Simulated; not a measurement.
**What a change does: single-point calculation on Rh**

System: Rh (2 atoms in the cell).
Method of the first run: DFT LDA, scalar-relativistic, plane waves, PAW, PAW set soft_1, no spin polarisation.

The structure derives from an entry of the Crystallography Open Database. Text and figures count atoms from 1; the logs count them from 0 in places.

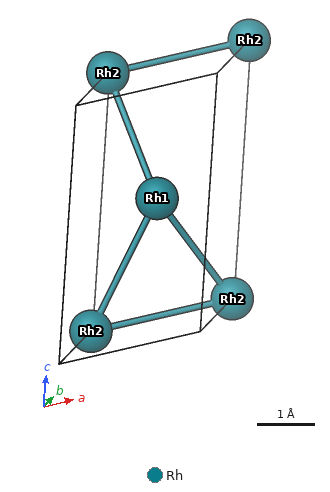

**Figure 1.** The input geometry (ball-and-stick view of the cell of the calculation, seen slightly off an axis; atoms are numbered from 1 in the order of the input). An atom can appear more than once, as a periodic image.

## The input, the first run
```yaml
crystal:
  lattice:
    - [0.0, -1.8770352621, -1.8770352621]
    - [-1.8770352621, 0.0, -1.8770352621]
    - [1.8770352621, 1.8770352621, -3.7540705242]
  atoms:
    - { symbol: Rh, position: [0.4961109322, 0.5743189129, 0.5000040757] }
    - { symbol: Rh, position: [0.0038890678, -0.0743189129, -4.0757e-06] }
basis:
  ecutwfc: 420
kpoints:
  mp_grid: { grid: [21, 21, 20] }
hamiltonian:
  xc: lda
  pseudopotentials: { kind: paw, paw: { folder: soft_1 } }
scf:
  occupations: { method: gaussian, width: 0.15 }
output:
  forces: true
  stress: true
  eigenvalues: true
```

Launched with:
```bash
dft run input.yaml --threads 2 --pin off --max-ram 4096MiB --backend cpu --events-out ev --progress --plain --runs-dir out
```

Hardware: 2 threads of Arm Neoverse V1, 24 GiB of memory available, shared host.

## Output, shortened to warnings, some set-up lines, iterations and results (the first run)
```
Warning: [file] the record states the generating functional pbe (its physics header spells it `PBE`), which answers neither for hamiltonian.xc's functional nor for the lda family's — results may be inconsistent (PPs are generated against a specific XC)
Basis set: ecut = 420 eV, 525 PW (Γ)
Symmetry: 2 space group operations
k-points: 4411 of 8820
Initial density: superposition of atomic densities (chi_scale 0.1, normalization cell)
[...]
SCF iter   1: F=—  HF=-12558.278778 eV  |F-HF|=—  |Δ(HF+E_count)|=         —  Δρ=1.21e-1  dr2=3.49e0  ethr=3.10e-3  ⟨swp⟩=4.2  Hψ=344182  notcnv=0
SCF iter   2: F=—  HF=-12557.413858 eV  |F-HF|=—  |Δ(HF+E_count)|=   8.65e-1  Δρ=6.23e-2  dr2=9.15e-1  ethr=3.10e-3  ⟨swp⟩=2.5  Hψ=182838  notcnv=0  defer=62
SCF iter   3: F=—  HF=-12557.120953 eV  |F-HF|=—  |Δ(HF+E_count)|=   2.93e-1  Δρ=3.84e-3  dr2=1.95e-3  ethr=2.69e-3  ⟨swp⟩=2.0  Hψ=148656  notcnv=0  defer=62
SCF iter   4: F=—  HF=-12557.121432 eV  |F-HF|=—  |Δ(HF+E_count)|=   4.79e-4  Δρ=4.16e-4  dr2=2.71e-5  ethr=5.74e-6  ⟨swp⟩=2.5  Hψ=208347  notcnv=0  defer=7
SCF iter   5: F=—  HF=-12557.121434 eV  |F-HF|=—  |Δ(HF+E_count)|=   1.83e-6  Δρ=1.42e-4  dr2=3.18e-6  ethr=7.96e-8  ⟨swp⟩=2.4  Hψ=158129  notcnv=0  defer=7
SCF iter   6: F=-12557.121433 eV  HF=-12557.121433 eV  |F-HF|=2.17e-8  |Δ(HF+E_count)|=   8.43e-7  Δρ=2.14e-5  dr2=4.71e-8  ethr=2.94e-10  ⟨swp⟩=3.0  Hψ=398917  notcnv=0
SCF 1 converged in 6 iterations: F = -12557.121433 eV  dr2 = 4.71e-8
SCF converged after 6 iterations
Free energy (F): -12557.121433 eV
Harris-Foulkes:  -12557.121433 eV  (|F-HF|=2.17e-8)
Internal energy: -12557.087591 eV  (E = F + TS)
E sigma→0 (E₀):  -12557.104512 eV
Entropy (-TS):   -0.033842 eV (-16.921 meV/atom)
Fermi energy:    23.253058 eV
--- Per-component energies (eV) ---
  E_band       = -145.658691
  E_kinetic    = 1079.153951
  E_local      = -2871.516519  (includes V_loc(G=0)·N_el)
  E_nonlocal   = 608.561175
  E_hartree    = 1065.685126
  E_xc         = -402.942733
  E_vxc        = -507.807570  (∫ρ·V_xc dr)
  E_paw        = -6961.077723  (= ΣΔE_a)
  E_vpaw       = -585.411826  (= ΣTr[D̂ρ^β])
  E_aug_tail   = -0.000017  (compensation charges beyond the density's cutoff)
  E_ewald      = -5076.195816
  E_core_change = 1.244964  (= ΣΔE_core)
  E_smearing   = -0.033842  (= −TS)
  E_closure    = 0.000000  (closes the sum)
  Σ components = -12557.121433   (vs F -12557.121433, Δ=0.00e0)
--- Forces (eV/Å), atoms counted from 1 ---
  atom   1  Rh     0.81432287    -0.07023672     0.81393153
  atom   2  Rh    -0.81432287     0.07023672    -0.81393153
  max |Σ_I F_I| component: 0.00e0 eV/Å
--- Stress (GPa, compression-positive) ---
        1.773379       5.239508       2.366145
        5.239507      10.849200      -5.953773
        2.366145      -5.953776       2.512858
  P = ⅓ Tr σ = 5.0451 GPa (50.451 kbar)
```

The input of the second run differs as follows (lines with − go, lines with + come):
```diff
-    - { symbol: Rh, position: [0.4961109322, 0.5743189129, 0.5000040757] }
-    - { symbol: Rh, position: [0.0038890678, -0.0743189129, -4.0757e-06] }
+    - { symbol: Rh, position: [0.476190145, 0.5653443248, 0.5000024036] }
+    - { symbol: Rh, position: [0.023809855, -0.0653443248, -2.4036e-06] }
```

Predict how the results change.

With the same functional and potentials, the second run lies 45.1 meV per atom lower. The pressure goes from 5.05 to 3.35 GPa. The largest force goes from 1.153 to 1.091 eV/Å. The SCF takes 7 iterations against 6.

## Output, shortened to warnings, some set-up lines, iterations and results (the second run)
```
Warning: [file] the record states the generating functional pbe (its physics header spells it `PBE`), which answers neither for hamiltonian.xc's functional nor for the lda family's — results may be inconsistent (PPs are generated against a specific XC)
Basis set: ecut = 420 eV, 525 PW (Γ)
Symmetry: 2 space group operations
k-points: 4411 of 8820
Initial density: superposition of atomic densities (chi_scale 0.1, normalization cell)
[...]
SCF iter   1: F=—  HF=-12558.393384 eV  |F-HF|=—  |Δ(HF+E_count)|=         —  Δρ=1.22e-1  dr2=3.56e0  ethr=3.10e-3  ⟨swp⟩=4.2  Hψ=343826  notcnv=0
SCF iter   2: F=—  HF=-12557.510380 eV  |F-HF|=—  |Δ(HF+E_count)|=   8.83e-1  Δρ=6.29e-2  dr2=9.34e-1  ethr=3.10e-3  ⟨swp⟩=2.5  Hψ=181784  notcnv=0  defer=78
SCF iter   3: F=—  HF=-12557.211115 eV  |F-HF|=—  |Δ(HF+E_count)|=   2.99e-1  Δρ=3.87e-3  dr2=1.95e-3  ethr=2.75e-3  ⟨swp⟩=2.0  Hψ=148437  notcnv=0  defer=78
SCF iter   4: F=—  HF=-12557.211557 eV  |F-HF|=—  |Δ(HF+E_count)|=   4.41e-4  Δρ=3.77e-4  dr2=2.20e-5  ethr=5.74e-6  ⟨swp⟩=2.7  Hψ=213208  notcnv=0  defer=15
SCF iter   5: F=—  HF=-12557.211562 eV  |F-HF|=—  |Δ(HF+E_count)|=   4.95e-6  Δρ=1.58e-4  dr2=7.79e-6  ethr=6.48e-8  ⟨swp⟩=2.8  Hψ=175944  notcnv=0  defer=15
SCF iter   6: F=—  HF=-12557.211560 eV  |F-HF|=—  |Δ(HF+E_count)|=   1.48e-6  Δρ=6.26e-5  dr2=2.86e-6  ethr=2.29e-8  ⟨swp⟩=2.0  Hψ=133447  notcnv=0  defer=15
SCF iter   7: F=-12557.211560 eV  HF=-12557.211560 eV  |F-HF|=6.33e-9  |Δ(HF+E_count)|=   7.38e-7  Δρ=1.47e-5  dr2=1.91e-8  ethr=2.94e-10  ⟨swp⟩=3.1  Hψ=362384  notcnv=0
SCF 1 converged in 7 iterations: F = -12557.211560 eV  dr2 = 1.91e-8
SCF converged after 7 iterations
Free energy (F): -12557.211560 eV
Harris-Foulkes:  -12557.211560 eV  (|F-HF|=6.33e-9)
Internal energy: -12557.179494 eV  (E = F + TS)
E sigma→0 (E₀):  -12557.195527 eV
Entropy (-TS):   -0.032065 eV (-16.033 meV/atom)
Fermi energy:    23.252215 eV
--- Per-component energies (eV) ---
  E_band       = -145.800382
  E_kinetic    = 1078.747884
  E_local      = -2866.515449  (includes V_loc(G=0)·N_el)
  E_nonlocal   = 608.321889
  E_hartree    = 1063.283827
  E_xc         = -402.888170
  E_vxc        = -507.735572  (∫ρ·V_xc dr)
  E_paw        = -6960.929269  (= ΣΔE_a)
  E_vpaw       = -585.181358  (= ΣTr[D̂ρ^β])
  E_aug_tail   = 0.000017  (compensation charges beyond the density's cutoff)
  E_ewald      = -5078.445188
  E_core_change = 1.244964  (= ΣΔE_core)
  E_smearing   = -0.032065  (= −TS)
  E_closure    = 0.000000  (closes the sum)
  Σ components = -12557.211560   (vs F -12557.211560, Δ=0.00e0)
--- Forces (eV/Å), atoms counted from 1 ---
  atom   1  Rh     0.79816075    -0.39692314     0.62859145
  atom   2  Rh    -0.79816075     0.39692314    -0.62859145
  max |Σ_I F_I| component: 0.00e0 eV/Å
--- Stress (GPa, compression-positive) ---
        0.054928       1.281526       0.551583
        1.281525       6.025994      -4.757225
        0.551583      -4.757225       3.954420
  P = ⅓ Tr σ = 3.3451 GPa (33.451 kbar)
```

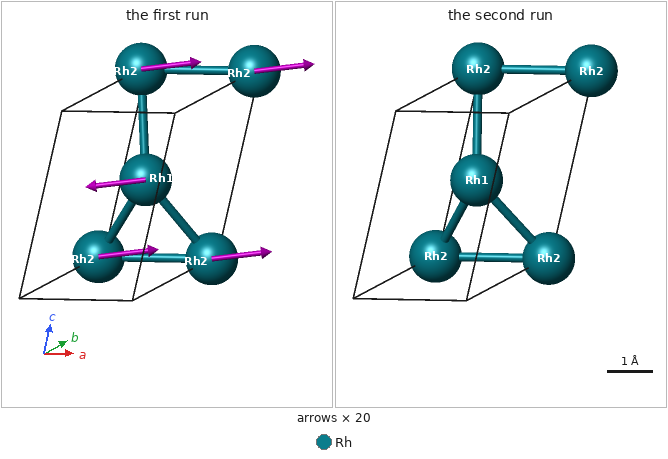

**Figure 2.** The two input geometries at one scale (ball-and-stick view of the cell of the calculation, seen at an oblique angle). The pink arrows on the first give the shifts of the atoms relative to the cell, with their mean removed, magnified 20 times. The largest moves, 0.068 Å, are those of Rh1 and Rh2. (The mean shift of all atoms is removed.) The lattice vectors keep their values. Among the contacts that change: Rh1–Rh2 2.861 → 2.779 Å.

## The two runs side by side

| quantity | the first run | the second run |
| --- | --- | --- |
| outcome | converged | converged |
| free energy per atom (eV) | −6278.5607 | −6278.6058 |
| energy per atom, smearing taken to zero (eV) | −6278.5523 | −6278.5978 |
| gap on the mesh (eV) | 0.00 | 0.00 |
| pressure (GPa) | 5.05 | 3.35 |
| largest force (eV/Å) | 1.153 | 1.091 |
| SCF iterations | 6 | 7 |
| irreducible k-points | 4411 | 4411 |
| plane waves at Γ | 525 | 525 |
| wall time (shared host) | 63 s | 84 s |

For both runs: Warnings: the PAW datasets were made with another functional.
